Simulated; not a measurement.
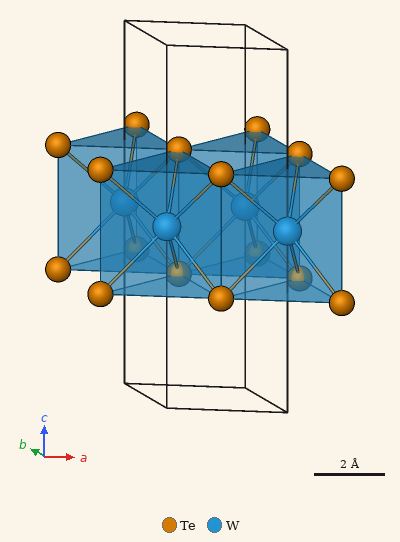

**Figure 1.** The structure (polyhedral view of the cell of the calculation, with the vacuum cut short, seen slightly off an axis; polyhedra are completed across the faces of the cell).

# Single-point calculation, with input and output: WTe2

- system: WTe2 (P-6m2, 3 atoms in the cell)
- method: DFT, PBE, dispersion d3bj, plane waves, PAW, no spin polarisation

The structure derives from a Materials Project entry.

**Input file**
```yaml
crystal:
  lattice:
    - [3.5093366835, 0.0, 0.0]
    - [-1.7546683418, 3.0391747184, 0.0]
    - [0.0, 0.0, 17.3504280325]
  atoms:
    - { symbol: Te, position: [0.3333333333, 0.6666666667, 0.8948511391] }
    - { symbol: Te, position: [0.3333333333, 0.6666666667, 0.1051488609] }
    - { symbol: W, position: [0.0, 0.0, 0.0] }
basis:
  ecutwfc: 420
kpoints:
  mp_grid: { grid: [12, 12, 2] }
hamiltonian:
  xc: pbe
  dispersion: d3bj
scf:
  occupations: { method: gaussian, width: 0.05 }
  initial_density: { chi_scale: 0.1 }
output:
  forces: true
  eigenvalues: true
  stress: true
```

Hardware: 1 thread of AMD EPYC (Zen 5), 16 GiB of memory available, shared host.

Run as:
```bash
dft run input.yaml --threads 1 --pin off --max-ram 2560MiB --backend cpu --events-out ev --progress --plain --runs-dir out
```

**The program's output**
```
Engine: dft, x86_64-unknown-linux-gnu
Pseudopotentials: kind: paw
Pseudopotential: Te, paw, valence charge 16, recommended cutoff 420 eV (normal), Te.paw
Pseudopotential: W, paw, valence charge 14, recommended cutoff 420 eV (normal), W.paw
Functional definition: PBE
  parameter kappa = 0.804
  parameter beta = 0.06672455060314922
  exchange = pbe_x(kappa = kappa, mu = beta*pi^2/3)
  correlation = pbe_c(beta = beta)
Crystal: 3 atoms, lattice volume = 185.051 Å³
Basis set: ecut = 420 eV, 3591 PW (Γ), exchange–correlation on 48×48×240 points (8 copies of the dense FFT grid, shifted against one another)
Bands: 28, of which v1, the nominal top of the filled ones, is band 23 counted from 1 (22 counted from 0)
Symmetry: 12 space group operations
Space group: P-6m2 (ITA 187), of the structure as read, at distance tolerance 5.7e-5 Å
k-points: 38 of 288 (time reversal used)
Non-local potential: Te, projectors of the file, l = 0: 2, l = 1: 2, l = 2: 2, l = 3: 2
Non-local potential: W, projectors of the file, l = 0: 3, l = 1: 2, l = 2: 2, l = 3: 1
PAW form: soft (Blöchl's): semilocal exchange-correlation on the pseudo side does not see the compensation charge
PAW one-centre angular grid: Te, 590 points (default); XC on 64 Gauss nodes
PAW one-centre angular grid: W, 590 points (default); XC on 64 Gauss nodes
Initial density: superposition of atomic densities (chi_scale 0.1, normalization cell, long waves kept (reshape's long-wave potential 0.23 eV rms))
Initial wavefunctions: pseudopotential atomic-orbital guess
Functional: x = pbe(κ = 0.804, μ = 0.2195149727645171), c = pbe(β = 0.06672455060314922)
iter 1 solved again at ethr=2.29e-3 eV; its pass at ethr=3.10e-3 eV (dr2=1.05e0 eV) is discarded
SCF iter   1: F=—  HF=-24346.360074 eV  |F-HF|=—  |Δ(HF+E_count)|=         —  Δρ=2.17e-2  dr2=1.05e0  ethr=2.29e-3  ⟨swp⟩=1.0  Hψ=6823  notcnv=0
preconditioner: auto → Resta (q_TF=auto, 2.163 Å⁻¹)  ε∞=3.2  [insulator: Δε(μ)=1.162 eV  Ē_g=7.846 eV  σ=0.050 eV  W_gap=1.00  n_scr=28 (ndim 8)  ℏωp=11.6 eV  f_vac=0.568  D(μ)=0.00/eV (n_scr^D=0)  ε∞_Penn≈3.2  vacuum switching on, ρ_ref=4.5e-3 e/Å³]
SCF iter   2: F=—  HF=-24346.162268 eV  |F-HF|=—  |Δ(HF+E_count)|=   1.98e-1  Δρ=1.01e-2  dr2=5.58e-1  ethr=2.29e-3  ⟨swp⟩=3.0  Hψ=2254  notcnv=0
SCF iter   3: F=—  HF=-24346.108169 eV  |F-HF|=—  |Δ(HF+E_count)|=   5.41e-2  Δρ=7.00e-3  dr2=1.24e-1  ethr=1.21e-3  ⟨swp⟩=2.9  Hψ=1638  notcnv=0  defer=34
SCF iter   4: F=—  HF=-24346.089502 eV  |F-HF|=—  |Δ(HF+E_count)|=   1.87e-2  Δρ=1.80e-3  dr2=5.11e-3  ethr=2.70e-4  ⟨swp⟩=2.1  Hψ=1433  notcnv=0  defer=38
SCF iter   5: F=—  HF=-24346.089353 eV  |F-HF|=—  |Δ(HF+E_count)|=   1.48e-4  Δρ=4.06e-4  dr2=4.98e-4  ethr=1.11e-5  ⟨swp⟩=2.0  Hψ=1357  notcnv=0
automatic band count: iteration 5 solves 27 bands in place of 28: the levels show a gap, and the empty bands left out lie too high to hold charge; the band table lists the bands solved (type scf.n_extra_bands for more)
SCF iter   6: F=—  HF=-24346.089428 eV  |F-HF|=—  |Δ(HF+E_count)|=   7.45e-5  Δρ=9.16e-5  dr2=3.09e-5  ethr=1.08e-6  ⟨swp⟩=2.1  Hψ=1356  notcnv=0
SCF iter   7: F=—  HF=-24346.089472 eV  |F-HF|=—  |Δ(HF+E_count)|=   4.48e-5  Δρ=1.76e-5  dr2=8.33e-7  ethr=6.72e-8  ⟨swp⟩=2.2  Hψ=1369  notcnv=0
SCF iter   8: F=-24346.089473 eV  HF=-24346.089473 eV  |F-HF|=4.66e-10  |Δ(HF+E_count)|=   2.00e-7  Δρ=3.20e-6  dr2=4.32e-8  ethr=2.17e-10  ⟨swp⟩=8.3  Hψ=5240  notcnv=0
SCF 1 converged in 8 iterations: F = -24346.089473 eV  dr2 = 4.32e-8
  greatest PAW one-centre occupation: 0.999 electrons in one spin orbital (limit 2), on the W atom at site 2 (counted from 0), in its partial waves of l = 0
```

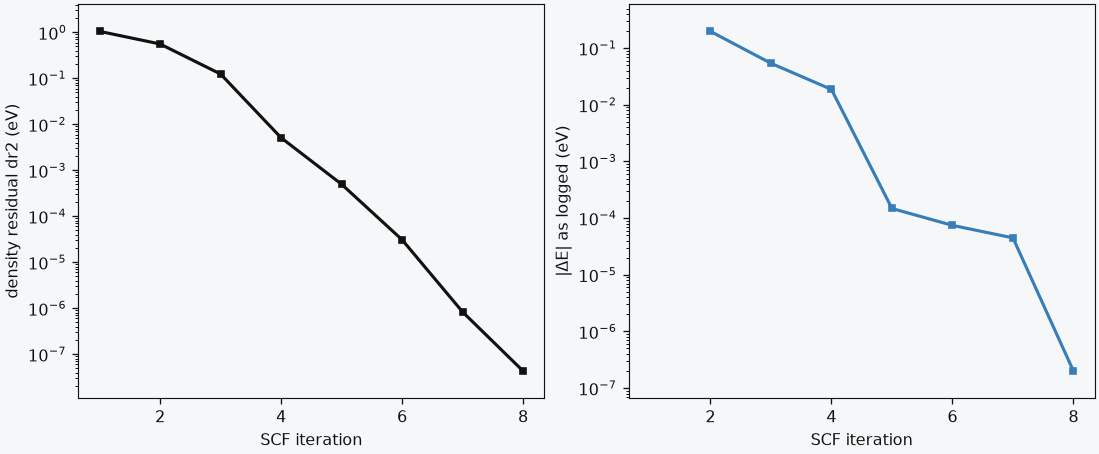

**Figure 2.** Convergence of the self-consistent field: density residual dr2 and size of the energy change against the SCF iteration. The residual falls at every step.

```
SCF converged after 8 iterations
Free energy (F): -24346.089473 eV
Harris-Foulkes:  -24346.089473 eV  (|F-HF|=4.66e-10)
Internal energy: -24346.089473 eV  (E = F + TS)
E sigma→0 (E₀):  -24346.089473 eV
Fermi energy:    3.047736 eV
--- Per-component energies (eV) ---
  E_band       = -1078.673119
  E_kinetic    = 813.203795
  E_local      = -26843.141039  (includes V_loc(G=0)·N_el)
  E_nonlocal   = -618.297159
  E_hartree    = 13452.034583
  E_xc         = -515.793163
  E_vxc        = -447.531989  (∫ρ·V_xc dr)
  E_paw        = -17888.508918  (= ΣΔE_a)
  E_vpaw       = -886.941940  (= ΣTr[D̂ρ^β])
  E_aug_tail   = -0.000398  (compensation charges beyond the density's cutoff)
  E_ewald      = 7255.583510
  E_disp       = -1.170685  (pairwise vdW)
  E_smearing   = -0.000000  (= −TS)
  E_closure    = -0.000000  (closes the sum)
  Σ components = -24346.089473   (vs F -24346.089473, Δ=0.00e0)
--- Forces (eV/Å), atoms counted from 1 ---
  atom   1  Te     0.00000000    -0.00000000     0.00331234
  atom   2  Te     0.00000000    -0.00000000    -0.00331234
  atom   3  W     -0.00000000     0.00000000     0.00000000
  max |Σ_I F_I| component: 2.54e-17 eV/Å
--- Stress (GPa, compression-positive) ---
       -0.002502      -0.000000      -0.000000
        0.000000      -0.002502       0.000000
       -0.000000       0.000000      -0.028962
  P = ⅓ Tr σ = -0.0113 GPa (-0.113 kbar)
--- Band table (eV; the first three rows and the last of 38) ---
  k-point 0: bands = ["-71.3939", "-35.6707", "-35.6243", "-35.6243", "-34.1903", "-34.1903", "-34.1788", "-34.1788", "-34.1266", "-34.1266", "-34.1166", "-34.1131", "-34.1131", "-34.1084", "-10.6938", "-9.5429", "-3.2571", "0.3219", "0.6901", "0.6901", "1.6105", "1.6105", "1.8106", "5.6317", "5.6317", "5.8962", "5.8962"]
  k-point 1: bands = ["-71.3939", "-35.6707", "-35.6243", "-35.6243", "-34.1903", "-34.1903", "-34.1788", "-34.1788", "-34.1266", "-34.1266", "-34.1166", "-34.1131", "-34.1131", "-34.1084", "-10.6938", "-9.5429", "-3.2571", "0.3219", "0.6901", "0.6901", "1.6105", "1.6105", "1.8106", "5.6317", "5.6317", "5.8962", "5.8962"]
  k-point 2: bands = ["-71.3937", "-35.6720", "-35.6309", "-35.6263", "-34.1889", "-34.1888", "-34.1795", "-34.1779", "-34.1268", "-34.1254", "-34.1173", "-34.1126", "-34.1124", "-34.1076", "-10.5891", "-9.4738", "-3.1364", "0.1935", "0.4182", "0.7769", "1.4602", "1.5935", "1.8102", "5.2606", "5.2741", "5.6867", "5.7472"]
  k-point 37: bands = ["-71.3897", "-35.7030", "-35.6918", "-35.6899", "-34.1785", "-34.1773", "-34.1752", "-34.1642", "-34.1331", "-34.1328", "-34.1022", "-34.0973", "-34.0954", "-34.0948", "-8.0982", "-7.8965", "-2.6269", "-2.3806", "-1.7007", "-0.8449", "-0.7591", "0.4837", "2.4477", "3.6478", "4.4528", "5.3705", "6.6314"]
```

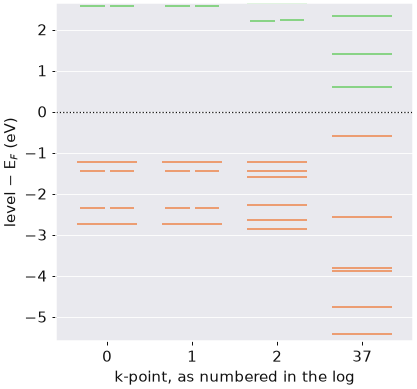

**Figure 3.** Kohn–Sham levels near the Fermi level (dotted) at the few k-points that the log prints; levels within 0.02 eV of each other stand side by side. Among these points the highest filled and lowest empty levels are 1.20 eV apart, which is the gap on the mesh.

**Key numbers**

- outcome: converged
- space group (tolerance 0.01 Å): P-6m2 (187)
- electrons treated: 46
- free energy: −24346.0895 eV
- Fermi energy: 3.048 eV
- gap on the k-point mesh: 1.20 eV
- pressure: −0.01 GPa
- largest force (length of the vector): 0.003 eV/Å
- wall time: 5.5 s
- peak memory: 0.5 GiB

**Remarks**

Settings chosen away from the usual ones: scf.initial_density.chi_scale set to 0.1. Spin–orbit coupling is left out, which matters for W.
